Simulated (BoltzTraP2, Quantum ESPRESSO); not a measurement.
# AlAs: band edges, effective masses and transport

Aim: where do the bands of AlAs have their extrema, how heavy are electrons and holes, and what Seebeck coefficient follows?

Program: Quantum ESPRESSO 7.5. Level of theory: DFT PBE, scalar-relativistic, plane waves, PseudoDojo norm-conserving pseudopotentials. Results are calculated unless marked as measured.

## 1. The structure

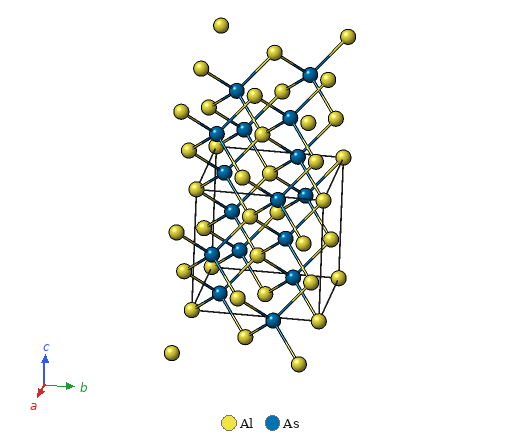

Start, viewed slightly off an axis; aluminium yellow, arsenic blue. 2×1×2 cells are drawn. This picture shows the conventional cell, with its axes. Bonds to atoms that aren't drawn are left out. Some periodic images of atoms are drawn too.

## 2. A first look on a coarse mesh

A cheap first run: it tells metal from semiconductor and sets the mesh and the occupations of what follows.

Contents of probe.in:

```
&CONTROL
  calculation = 'scf'
  prefix      = 'x'
  outdir      = './tmp'
  pseudo_dir  = './pseudo'
  tprnfor     = .true.
  tstress     = .true.
  verbosity   = 'high'
/
&SYSTEM
  ibrav       = 0
  nat         = 2
  ntyp        = 2
  ecutwfc     = 84.0
  occupations = 'smearing'
  smearing    = 'gaussian'
  degauss     = 0.01
/
&ELECTRONS
  conv_thr         = 1.0d-07
  mixing_beta      = 0.7
  electron_maxstep = 100
/
ATOMIC_SPECIES
 Al     26.9815  Al.upf
 As     74.9216  As.upf
CELL_PARAMETERS angstrom
     0.000000000    2.830400000    2.830400000
     2.830400000    0.000000000    2.830400000
     2.830400000    2.830400000    0.000000000
ATOMIC_POSITIONS crystal
 Al     0.000000000   0.000000000   0.000000000
 As     0.750000000   0.750000000   0.750000000
K_POINTS automatic
 6 6 6 0 0 0
```

On the command line:

```console
> OMP_NUM_THREADS=1 mpirun -n 8 pw.x -nk 8 -in probe.in > probe.out
```

The log of the run:

```text
Program PWSCF v.7.5

     This program is part of the open-source Quantum ESPRESSO suite
     for quantum simulation of materials; please cite
         "P. Giannozzi et al., J. Phys.:Condens. Matter 21 395502 (2009);
         "P. Giannozzi et al., J. Phys.:Condens. Matter 29 465901 (2017);
         "P. Giannozzi et al., J. Chem. Phys. 152 154105 (2020);
     in publications or presentations arising from this work. More details at

     Message from routine setup:
     using ibrav=0 with symmetry is DISCOURAGED, use correct ibrav instead

     G-vector sticks info
     --------------------
     sticks:   dense  smooth     PW     G-vecs:    dense   smooth      PW
     Sum        1333    1333    379                31879    31879    5029

     Using Slab Decomposition

     bravais-lattice index     =            0
     lattice parameter (alat)  =       7.5642  a.u.
     unit-cell volume          =     306.0343 (a.u.)^3
     number of atoms/cell      =            2
     number of atomic types    =            2
     number of electrons       =        18.00
     number of Kohn-Sham states=           13
     kinetic-energy cutoff     =      84.0000  Ry
     charge density cutoff     =     336.0000  Ry
     scf convergence threshold =      1.0E-07
     mixing beta               =       0.7000
     number of iterations used =            8  plain     mixing
     Exchange-correlation= PBE
                           (   1   4   3   4   0   0   0)

     celldm(1)=   7.564177  celldm(2)=   0.000000  celldm(3)=   0.000000
     celldm(4)=   0.000000  celldm(5)=   0.000000  celldm(6)=   0.000000

     crystal axes: (cart. coord. in units of alat)
               a(1) = (   0.000000   0.707107   0.707107 )
               a(2) = (   0.707107   0.000000   0.707107 )
               a(3) = (   0.707107   0.707107   0.000000 )

     reciprocal axes: (cart. coord. in units 2 pi/alat)
               b(1) = ( -0.707107  0.707107  0.707107 )
               b(2) = (  0.707107 -0.707107  0.707107 )
               b(3) = (  0.707107  0.707107 -0.707107 )

     PseudoPot. # 1 for Al read from file:
     ./pseudo/Al.upf
     Pseudo is Norm-conserving + core correction, Zval =  3.0
     Using radial grid of 1876 points,  6 beta functions with:
                l(1) =   0
                l(2) =   0
                l(3) =   1
                l(4) =   1
                l(5) =   2
                l(6) =   2

     PseudoPot. # 2 for As read from file:
     ./pseudo/As.upf
     Pseudo is Norm-conserving + core correction, Zval = 15.0
     Using radial grid of 1358 points,  6 beta functions with:
                l(1) =   0
                l(2) =   0
                l(3) =   1
                l(4) =   1
                l(5) =   2
                l(6) =   2

     atomic species   valence    mass     pseudopotential
     Al                3.00    26.98150     Al( 1.00)
     As               15.00    74.92160     As( 1.00)

     24 Sym. Ops. (no inversion) found

                                    s                        frac. trans.

      isym =  1     identity

 cryst.   s( 1) = (     1          0          0      )
                  (     0          1          0      )
                  (     0          0          1      )

 cart.    s( 1) = (  1.0000000 -0.0000000  0.0000000 )
                  ( -0.0000000  1.0000000  0.0000000 )
                  ( -0.0000000  0.0000000  1.0000000 )

      isym =  2     180 deg rotation - cart. axis [0,0,1]

 cryst.   s( 2) = (     0          1         -1      )
                  (     1          0         -1      )
                  (     0          0         -1      )

 cart.    s( 2) = ( -1.0000000  0.0000000  0.0000000 )
                  (  0.0000000 -1.0000000  0.0000000 )
                  (  0.0000000 -0.0000000  1.0000000 )

      isym =  3     180 deg rotation - cart. axis [0,1,0]

 cryst.   s( 3) = (     0         -1          1      )
                  (     0         -1          0      )
                  (     1         -1          0      )

 cart.    s( 3) = ( -1.0000000 -0.0000000 -0.0000000 )
                  (  0.0000000  1.0000000 -0.0000000 )
                  (  0.0000000  0.0000000 -1.0000000 )

      isym =  4     180 deg rotation - cart. axis [1,0,0]

 cryst.   s( 4) = (    -1          0          0      )
                  (    -1          0          1      )
                  (    -1          1          0      )

 cart.    s( 4) = (  1.0000000  0.0000000 -0.0000000 )
                  ( -0.0000000 -1.0000000 -0.0000000 )
                  ( -0.0000000 -0.0000000 -1.0000000 )

      isym =  5     120 deg rotation - cart. axis [-1,-1,-1]

 cryst.   s( 5) = (     0          0          1      )
[...]
cart.    s( 5) = (  0.0000000  1.0000000 -0.0000000 )
[...]
isym =  6     120 deg rotation - cart. axis [-1,1,1]

 cryst.   s( 6) = (     1         -1          0      )
[...]
cart.    s( 6) = ( -0.0000000 -1.0000000 -0.0000000 )
[...]
isym =  7     120 deg rotation - cart. axis [1,1,-1]

 cryst.   s( 7) = (    -1          1          0      )
[...]
cart.    s( 7) = ( -0.0000000  1.0000000  0.0000000 )
[...]
isym =  8     120 deg rotation - cart. axis [1,-1,1]

 cryst.   s( 8) = (     0          0         -1      )
[...]
cart.    s( 8) = (  0.0000000 -1.0000000  0.0000000 )
[...]
isym =  9     120 deg rotation - cart. axis [1,1,1]

 cryst.   s( 9) = (     0          1          0      )
[...]
cart.    s( 9) = ( -0.0000000  0.0000000  1.0000000 )
[...]
isym = 10     120 deg rotation - cart. axis [-1,1,-1]

 cryst.   s(10) = (    -1          0          1      )
[...]
cart.    s(10) = (  0.0000000 -0.0000000  1.0000000 )
[...]
isym = 11     120 deg rotation - cart. axis [1,-1,-1]

 cryst.   s(11) = (     1          0         -1      )
[...]
cart.    s(11) = (  0.0000000  0.0000000 -1.0000000 )
[...]
isym = 12     120 deg rotation - cart. axis [-1,-1,1]

 cryst.   s(12) = (     0         -1          0      )
[...]
cart.    s(12) = ( -0.0000000 -0.0000000 -1.0000000 )
[...]
isym = 13     inv. 180 deg rotation - cart. axis [1,1,0]

 cryst.   s(13) = (     1          0         -1      )
[...]
cart.    s(13) = (  0.0000000 -1.0000000  0.0000000 )
[...]
1.0000   0.0000   0.0000   0.0000   0.0000

          k = 0.2357 0.0000-0.0000 (  3947 PWs)   bands (ev):

   -27.9475 -27.9468 -27.9468 -27.9361 -27.9358  -5.0060   4.5008   5.7224
     5.7224   9.7966  10.4355  12.1300  12.1300

     occupation numbers
     1.0000   1.0000   1.0000   1.0000   1.0000   1.0000   1.0000   1.0000
     1.0000   0.0000   0.0000   0.0000   0.0000

          k = 0.3536 0.1179-0.1179 (  3970 PWs)   bands (ev):

   -27.9474 -27.9464 -27.9463 -27.9362 -27.9356  -4.4534   2.6630   5.0779
     5.2771   9.5954  11.0158  12.0705  12.7288

     occupation numbers
     1.0000   1.0000   1.0000   1.0000   1.0000   1.0000   1.0000   1.0000
     1.0000   0.0000   0.0000   0.0000   0.0000

          k =-0.2357-0.4714 0.4714 (  3982 PWs)   bands (ev):

   -27.9470 -27.9463 -27.9461 -27.9360 -27.9357  -3.8409   1.2455   4.3953
     5.2428   9.4743  11.2907  12.2915  13.6408

     occupation numbers
     1.0000   1.0000   1.0000   1.0000   1.0000   1.0000   1.0000   1.0000
     1.0000   0.0000   0.0000   0.0000   0.0000

          k =-0.1179-0.3536 0.3536 (  3981 PWs)   bands (ev):

   -27.9469 -27.9464 -27.9463 -27.9359 -27.9358  -4.0085   1.5955   4.1889
     5.6252   9.7904  11.3781  11.9550  13.9672

     occupation numbers
     1.0000   1.0000   1.0000   1.0000   1.0000   1.0000   1.0000   1.0000
     1.0000   0.0000   0.0000   0.0000   0.0000

          k = 0.0000-0.2357 0.2357 (  3983 PWs)   bands (ev):

[...]
occupation numbers
[...]
k = 0.4714 0.0000-0.0000 (  3992 PWs)   bands (ev):

[...]
occupation numbers
[...]
k =-0.1179-0.5893 0.5893 (  3996 PWs)   bands (ev):

[...]
occupation numbers
[...]
k =-0.0000-0.4714 0.4714 (  3977 PWs)   bands (ev):

[...]
occupation numbers
[...]
k =-0.7071 0.0000 0.0000 (  3984 PWs)   bands (ev):

   -27.9480 -27.9453 -27.9453 -27.9366 -27.9351  -3.3992   1.0796   4.3328
     4.3328   7.9414   8.8062  16.8307  16.8307

     occupation numbers
     1.0000   1.0000   1.0000   1.0000   1.0000   1.0000   1.0000   1.0000
     1.0000   0.0000   0.0000   0.0000   0.0000

          k =-0.2357-0.4714 0.7071 (  3985 PWs)   bands (ev):

   -27.9473 -27.9462 -27.9459 -27.9362 -27.9355  -3.8947   1.8694   3.7871
     4.8592  10.1771  11.0580  11.6682  14.4367

     occupation numbers
     1.0000   1.0000   1.0000   1.0000   1.0000   1.0000   1.0000   1.0000
     1.0000   0.0000   0.0000   0.0000   0.0000

          k =-0.1179-0.3536 0.5893 (  3968 PWs)   bands (ev):

   -27.9469 -27.9464 -27.9456 -27.9361 -27.9356  -3.5356   1.3866   3.3352
     4.4798  10.4425  11.0965  13.2216  13.9283

     occupation numbers
     1.0000   1.0000   1.0000   1.0000   1.0000   1.0000   1.0000   1.0000
     1.0000   0.0000   0.0000   0.0000   0.0000

          k =-0.7071 0.2357 0.0000 (  3980 PWs)   bands (ev):

   -27.9474 -27.9460 -27.9453 -27.9363 -27.9354  -3.3755   1.3172   3.5720
     3.8178   9.6783  10.6271  13.6331  14.3455

     occupation numbers
     1.0000   1.0000   1.0000   1.0000   1.0000   1.0000   1.0000   1.0000
     1.0000   0.0000   0.0000   0.0000   0.0000

     the Fermi energy is     7.2441 ev

!    total energy              =    -216.83889765 Ry
     estimated scf accuracy    <          8.8E-09 Ry
     smearing contrib. (-TS)   =      -0.00000000 Ry
     internal energy E=F+TS    =    -216.83889765 Ry

     The total energy is F=E-TS. E is the sum of the following terms:
     one-electron contribution =    -135.01452600 Ry
     hartree contribution      =      74.92402807 Ry
     xc contribution           =     -49.70967368 Ry
     ewald contribution        =    -107.03872604 Ry

     convergence has been achieved in   6 iterations

     Forces acting on atoms (cartesian axes, Ry/au):

     atom    1 type  1   force =     0.00000000    0.00000000    0.00000000
     atom    2 type  2   force =    -0.00000000   -0.00000000    0.00000000
     The non-local contrib.  to forces
     atom    1 type  1   force =    -0.00000000    0.00000000    0.00000000
     atom    2 type  2   force =     0.00000000    0.00000000    0.00000000
     The ionic contribution  to forces
     atom    1 type  1   force =     0.00000000    0.00000000    0.00000000
     atom    2 type  2   force =    -0.00000000    0.00000000    0.00000000
     The local contribution  to forces
     atom    1 type  1   force =    -0.00000000   -0.00000000   -0.00000000
     atom    2 type  2   force =    -0.00000000   -0.00000000   -0.00000000
     The core correction contribution to forces
     atom    1 type  1   force =     0.00000000   -0.00000000   -0.00000000
     atom    2 type  2   force =    -0.00000000   -0.00000000   -0.00000000
     The Hubbard contrib.    to forces
     atom    1 type  1   force =     0.00000000    0.00000000    0.00000000
     atom    2 type  2   force =     0.00000000    0.00000000    0.00000000
     The SCF correction term to forces
     atom    1 type  1   force =     0.00000000    0.00000000    0.00000000
     atom    2 type  2   force =     0.00000000   -0.00000000   -0.00000000

     Total force =     0.000000     Total SCF correction =     0.000000

     Computing stress (Cartesian axis) and pressure

          total   stress  (Ry/bohr**3)                   (kbar)     P=       25.61
   0.00017412  -0.00000000  -0.00000000           25.61       -0.00       -0.00
  -0.00000000   0.00017412  -0.00000000           -0.00       25.61       -0.00
  -0.00000000  -0.00000000   0.00017412           -0.00       -0.00       25.61

     kinetic stress (kbar)  49356.09     -0.00     -0.00
                               -0.00  49356.09      0.00
                               -0.00      0.00  49356.09

     local   stress (kbar)  -3101.72     -0.00      0.00
                               -0.00  -3101.72     -0.00
                                0.00     -0.00  -3101.72

     nonloc. stress (kbar) -35366.05      0.00      0.00
                                0.00 -35366.05     -0.00
                                0.00     -0.00 -35366.05

     hartree stress (kbar)  12004.87     -0.00      0.00
                               -0.00  12004.87     -0.00
                                0.00     -0.00  12004.87

     exc-cor stress (kbar)   7125.72     -0.00      0.00
                               -0.00   7125.72      0.00
                                0.00      0.00   7125.72

     corecor stress (kbar) -12842.78     -0.00      0.00
                               -0.00 -12842.78      0.00
                                0.00      0.00 -12842.78

     ewald   stress (kbar) -17150.52      0.00      0.00
                                0.00 -17150.52      0.00
                                0.00      0.00 -17150.52

     hubbard stress (kbar)      0.00      0.00      0.00
                                0.00      0.00      0.00
                                0.00      0.00      0.00

     DFT-D   stress (kbar)      0.00      0.00      0.00
[...]
XDM     stress (kbar)      0.00      0.00      0.00
[...]
dft-nl  stress (kbar)      0.00      0.00      0.00
                                0.00      0.00      0.00
                                0.00      0.00      0.00

     TS-vdW  stress (kbar)      0.00      0.00      0.00
                                0.00      0.00      0.00
                                0.00      0.00      0.00

     MDB     stress (kbar)      0.00      0.00      0.00
                                0.00      0.00      0.00
                                0.00      0.00      0.00

     3D-RISM stress (kbar)      0.00      0.00      0.00
                                0.00      0.00      0.00
                                0.00      0.00      0.00

     Writing all to output data dir ./tmp/x.save/ :
     XML data file, charge density, pseudopotentials, collected wavefunctions

   JOB DONE.
```

Elapsed: 7.3 s, on 8 MPI ranks of Arm Neoverse N1, shared host; peak memory 0.08 GiB; 46 s of CPU time.

This step gave:

| Property | Result |
| --- | --- |
| free energy | -2950.2435 eV |
| energy per atom | -1475.1217 eV |
| volume per atom | 22.67 Å³ |
| pressure | 2.561 GPa |
| gap on the ground-state mesh | 1.436 eV |

The cell starts compressed (2.6 GPa), and the mesh shows a gap of 1.44 eV.

(Continued in part 2 of 4.)

[Launcher and loader lines and one remark on files are left out of these logs.]

[Logs are printed without paths, hosts, clocks, repeated set-up lines and the standing remarks that a program may print on its own settings, such as how far it seeks lower states.]

[Hosts, paths, dates, database ids (printed as entryN), source tags and the programs' standing remarks are cut or masked in the printed files.]
